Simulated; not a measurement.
# The hydrogen on a lattice site H_S in MgS (Fm-3m) at charge −1, part 2 of 2

One charge state (−1) of a hydrogen on a lattice site in MgS (Fm-3m), run in a cell of 54 host atoms with 1 S taken out and 1 H put in.

Plane-wave PAW DFT, PBEsol; relaxation and single points of a defect supercell at fixed charge in a uniform background.

So far: Starting point; Relaxing the atoms, PBEsol.

## Step 3: Single point on the relaxed structure

Level of this step: plane-wave PAW DFT, PBEsol; single point of a charged defect supercell on the structure relaxed with PBEsol.

The relaxed structure is kept and the sampling changed to a 2×2×2 shifted mesh. This run also reports how far each state near the gap is spread.

The sampling is now a 2×2×2 shifted mesh.

qm1.point/input.yaml

```yaml
crystal:
  checkpoint: "../qm1.relax.run"
  host: checkpoint
total_charge: -1
basis:
  ecutwfc: 420
  xc_grid: 2
hamiltonian:
  xc: pbesol
kpoints:
  mp_grid: { grid: [2, 2, 2], shift: [0.5, 0.5, 0.5] }
scf:
  occupations: { method: fermi_dirac, width: 0.01 }
  max_iter: 100
output:
  forces: true
  eigenvalues: true
  charged_corrections:
    epsilon: 5.53
    static_epsilon: 14.81
    defect_position: [0.5, 0.5, 0.5]
  eigenstates: { localisation: true }
  populations: true
  band_densities: [{ bands: [v1, v1] }, { bands: [c1, c1] }]
  write_density: true
  write_potential: true
  volumetric_format: npy
checkpoint:
  read: "../qm1.relax.run"
  write: "../qm1.point.run"
  compress: false
  write_wavefunctions: false
  write_every: 100000
```

Started as:

```sh
$ dft run input.yaml --threads 4 --pin off --max-ram 7536MiB --backend cpu --events-out ev --progress --plain --runs-dir out
```

Numbers of over 12 decimals in the logs are rounded to 6 here.

What it wrote:

```text
[...]
crystal.checkpoint: the structure is that of <dir>, a `relax` run, at its step 12: its result, under pbesol at a charge of -1 e; 54 atoms read, 0 with a starting moment; crystal.structure_sha256 for this input is
[...]
Crystal: 54 atoms, lattice volume = 939.229 Å³
Basis set: ecut = 420 eV, 18197 PW (Γ), exchange–correlation on 150×150×150 points (8 copies of the dense FFT grid, shifted against one another)
Bands: 268, of which v1, the nominal top of the filled ones, is band 214 counted from 1 (213 counted from 0)
Symmetry: 1 space group operations
[...]
k-points: 4 of 8 (time reversal used)
[...]
SCF iter   6: F=-74714.883489 eV  HF=-74714.883489 eV  |F-HF|=1.88e-8  |Δ(HF+E_count)|=   3.43e-7  Δρ=2.91e-6  dr2=8.15e-8  ethr=2.34e-11  ⟨swp⟩=19.5  Hψ=9341  notcnv=0
SCF 1 converged in 6 iterations: F = -74714.883489 eV  dr2 = 8.15e-8
  Residual-converged pass: ⟨swp⟩=1.0  Hψ=1088  notcnv=0  max |occ|·‖R‖ = 6.9e-9 eV (tolerance 1.0e-8 eV)  dr2=8.15e-8  dr2_onsite=3.13e-9  max |Δocc| = 6.1e-26
[...]
SCF converged after 6 iterations
Free energy (F): -74714.883489 eV
[...]
Internal energy: -74714.883489 eV  (E = F + TS)
E sigma→0 (E₀):  -74714.883489 eV
Fermi energy:    9.012788 eV
[...]
--- Forces (eV/Å), atoms counted from 1 ---
  atom   1  Mg     0.00460568     0.00079192     0.00601848
  atom   2  S      0.00979304     0.01166502     0.00938499
  [... 13 atoms left out ...]
  atom  16  S      0.00274544     0.03008868     0.03384296
  [... 11 atoms left out ...]
  atom  28  H     -0.08807201    -0.06995236    -0.09576131
  atom  29  Mg    -0.06123899    -0.05541903     0.02980433
  [... 2 atoms left out ...]
  atom  32  S      0.03443656     0.03027711     0.00362437
  atom  33  Mg    -0.05055672     0.03128292    -0.05348914
  [... 1 atom left out ...]
  atom  35  Mg     0.06617132    -0.00965076    -0.00031142
  [... 8 atoms left out ...]
  atom  44  S      0.03089821     0.03295023     0.00338906
  atom  45  Mg     0.02988976    -0.05122558    -0.05956506
  [... 1 atom left out ...]
  atom  47  Mg    -0.00574673     0.05076485    -0.00267244
  [... 3 atoms left out ...]
  atom  51  Mg    -0.00197097    -0.00708731     0.07219842
  [... 3 atoms left out ...]
  max |Σ_I F_I| component: 1.52e-5 eV/Å
--- Charged-cell corrections in eV (Makov–Payne, q = -1.000 e, ε = 5.530 of the electrons, 14.810 with the ions) ---
[...]
E_corr1          = +0.383983  (monopole, q²α_M/2εL)
  F Makov-Payne    = n/a  (the rows are of the electrons' constant alone; dft place-levels tells what screens the charge)
[...]
--- Band table (eV) ---
[...]
[... further k-points left out ...]
--- Löwdin populations: 54 sites ---
  site symbol       q [e]
     0     Mg      8.5747
     1      S      7.2889
  [... 13 atoms left out ...]
    15      S      7.2777
  [... 11 atoms left out ...]
    27      H      1.6659
    28     Mg      8.8052
  [... 2 atoms left out ...]
    31      S      7.2777
    32     Mg      8.8052
  [... 1 atom left out ...]
    34     Mg      8.5755
  [... 8 atoms left out ...]
    43      S      7.2777
    44     Mg      8.8060
  [... 1 atom left out ...]
    46     Mg      8.5760
  [... 3 atoms left out ...]
    50     Mg      8.5757
  [... 3 atoms left out ...]
  spilling = 0.010956 (of n_electrons = 428.000000)
--- Band densities, each state counted as filled ---
  window                                       electrons  max residual (eV)  cut levels
  bands: [v1, v1]                               2.000000             1.2e-9           0
  bands: [c1, c1]                               2.000000             1.2e-4           0
```

Wall time 74 s (4 threads of Arm Neoverse V2, shared host); peak memory 4.3 GiB; 4.4 min of CPU time.

Under PBEsol at a 2×2×2 shifted mesh the largest force component on this structure is 0.10 eV/Å.

From eigenstates.tsv, first k-point; energies on the run's zero. The participation number counts the atoms that a state is spread over, of 54; bands count from 0.

| spin | band | energy (eV) | occupation | participation | largest share on | share |
| --- | --- | --- | --- | --- | --- | --- |
| both | 208 | 5.842 | 2.00 | 28.0 | H28 | 0.09 |
| both | 209 | 5.944 | 2.00 | 27.0 | S42 | 0.07 |
| both | 210 | 5.944 | 2.00 | 26.9 | S50 | 0.08 |
| both | 211 | 6.192 | 2.00 | 27.7 | S14 | 0.06 |
| both | 212 | 6.192 | 2.00 | 27.7 | S6 | 0.06 |
| both | 213 | 8.454 | 2.00 | 11.3 | H28 | 0.14 |
| both | 214 | 9.847 | 0.00 | 35.8 | Mg53 | 0.08 |
| both | 215 | 9.885 | 0.00 | 38.6 | Mg3 | 0.05 |
| both | 216 | 9.886 | 0.00 | 38.7 | Mg7 | 0.05 |
| both | 217 | 10.175 | 0.00 | 38.8 | Mg27 | 0.08 |
| both | 218 | 10.196 | 0.00 | 42.5 | Mg47 | 0.06 |

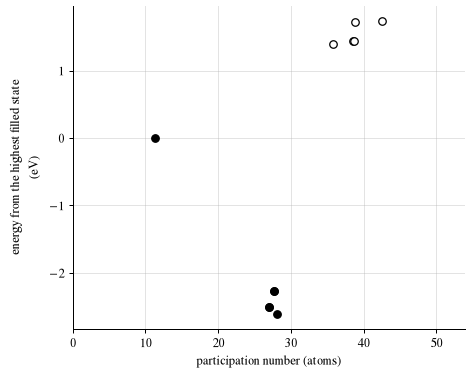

States next to the filling edge at the first k-point: energy against spread. Filled marks are occupied, open marks empty.

Under PBEsol at the first k-point of a 2×2×2 shifted mesh, the highest filled state is spread over 11 of 54 atoms, and the lowest empty one, 1.39 eV above it, is spread over 36 of 54 atoms.

Valence electrons by atom (Löwdin), nearest atoms first, with the excess over far atoms of the same element, which can also hold differences between inequivalent host sites (the log counts sites from 0):

| atom | distance from the centre (Å) | electrons | excess |
| --- | --- | --- | --- |
| H28 | 1.37 | 1.666 | - |
| Mg33 | 2.41 | 8.805 | 0.237 |
| Mg45 | 2.41 | 8.806 | 0.238 |
| Mg29 | 2.42 | 8.805 | 0.237 |
| Mg51 | 2.43 | 8.576 | 0.007 |
| Mg35 | 2.44 | 8.576 | 0.007 |
| Mg47 | 2.44 | 8.576 | 0.008 |
| S32 | 3.60 | 7.278 | -0.014 |

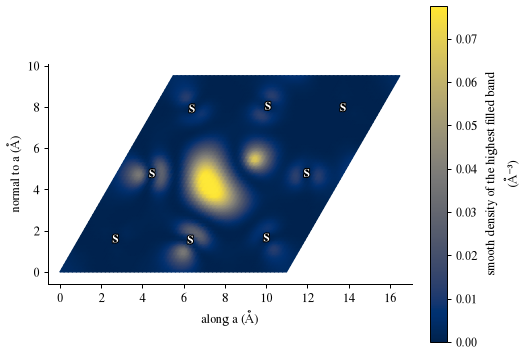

Smooth density of the highest filled band in the ac plane at fractional y = 0.500, through the centre, with atoms of S within 0.45 Å of it.

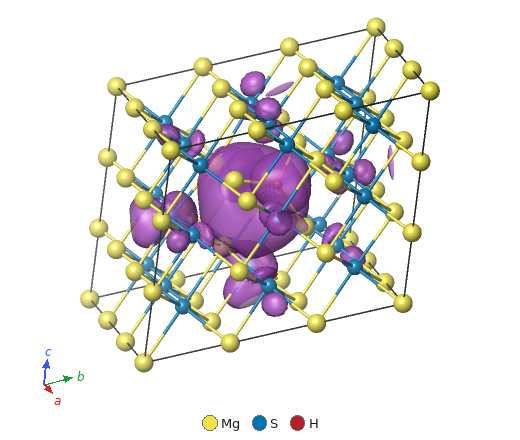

Surface of smooth density of the highest filled band = 0.0062 Å⁻³, which holds about 70 % of the integral of its size. Bonds to atoms that aren't drawn are left out.

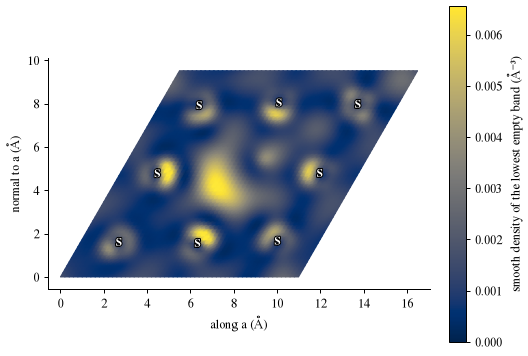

Smooth density of the lowest empty band in the ac plane at fractional y = 0.500, through the centre, with atoms of S within 0.45 Å of it.

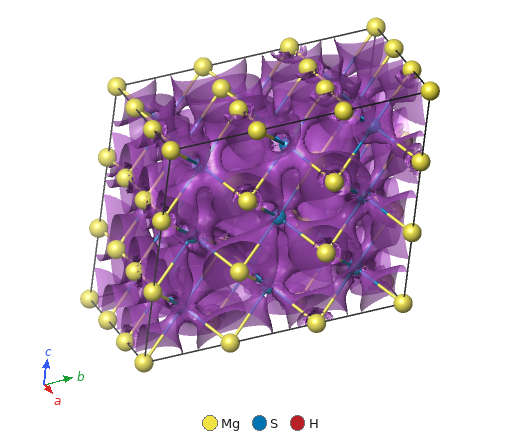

Surface of smooth density of the lowest empty band = 0.0021 Å⁻³, which holds about 70 % of the integral of its size. Bonds to atoms that aren't drawn are left out.

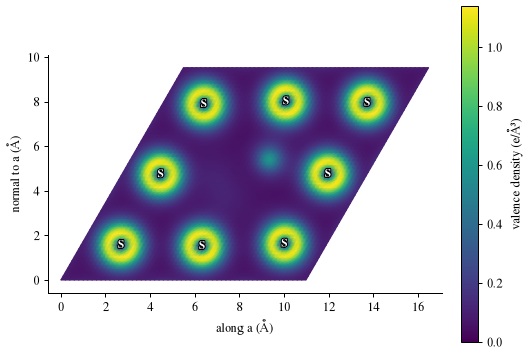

Valence density in the ac plane at fractional y = 0.500, through the centre, with atoms of S within 0.45 Å of it. It is the smooth field of the valence electrons, not physical close to the nuclei.

From the caveats of place-levels on the PBEsol run of this state at a 2×2×2 shifted mesh, each cut to its opening words:

- charge −1: its alignment with the host at atomic sites is doubtful: the cell is too small to show whether the defect's potential has decayed: take a larger one

## Step 4: Summary of results

```
charge                                                                 : −1
total moment                                                           : none, the run has no spin polarisation
energy gained in the first finished relaxation of this state as set up : 1.55 eV, from the randomly displaced start
largest displacement from the ideal sites                              : 1.36 Å
neighbours of H28                                                      : Mg 1.93, Mg 1.93, Mg 1.94, S 2.74, S 2.74, S 2.74 Å
move of H28 off its site                                               : 1.36 Å
highest filled state at the first k-point                              : spread over 11 of 54 atoms
lowest empty state at the first k-point                                : 1.39 eV above it, spread over 36 of 54 atoms
```

**Reading.** At charge −1 the cell relaxes by 1.55 eV from its start (a figure that depends in part on that start) in its first finished relaxation; after the last one (PBEsol) atoms stand up to 1.36 Å from the ideal sites; at the first k-point the highest filled state is spread over 11 of 54 atoms and the lowest empty one lies 1.39 eV above it. place-levels (PBEsol) holds charge −1 at 0 μB, and puts (0/−1) at 2.95 eV (no change of the lowest state) above the valence top, with a gap of 2.73 eV. The energy fell by 1.551 eV from the randomly displaced start; against the sites as typed, H28 ends farthest off, by 1.36 Å, once the mean shift is taken out. H28 ends 1.37 Å from where it was put, so the defect's name tells the start alone. Against a neutral run at the same places, place-levels reads the difference in charge as narrow (0.93 Å where it is widest against the cell, wide from 1.55 Å); the carrier so read can be that of either run. Limits: PBEsol makes the gap too small and tends to spread out bound carriers.

[Logs are printed without paths, hosts, clocks, repeated set-up lines and the standing remarks that a program may print on its own settings, such as how far it seeks lower states.]

[Hosts, paths, dates, database ids (printed as entryN), source tags and the programs' standing remarks are cut or masked in the printed files.]

[A defect's name tells the site on which it was built; relaxed atoms can leave that site.]

[For some hosts the program warned that the k-mesh of the response run may be too coarse for force constants and the static dielectric constant; such warnings are not shown here.]
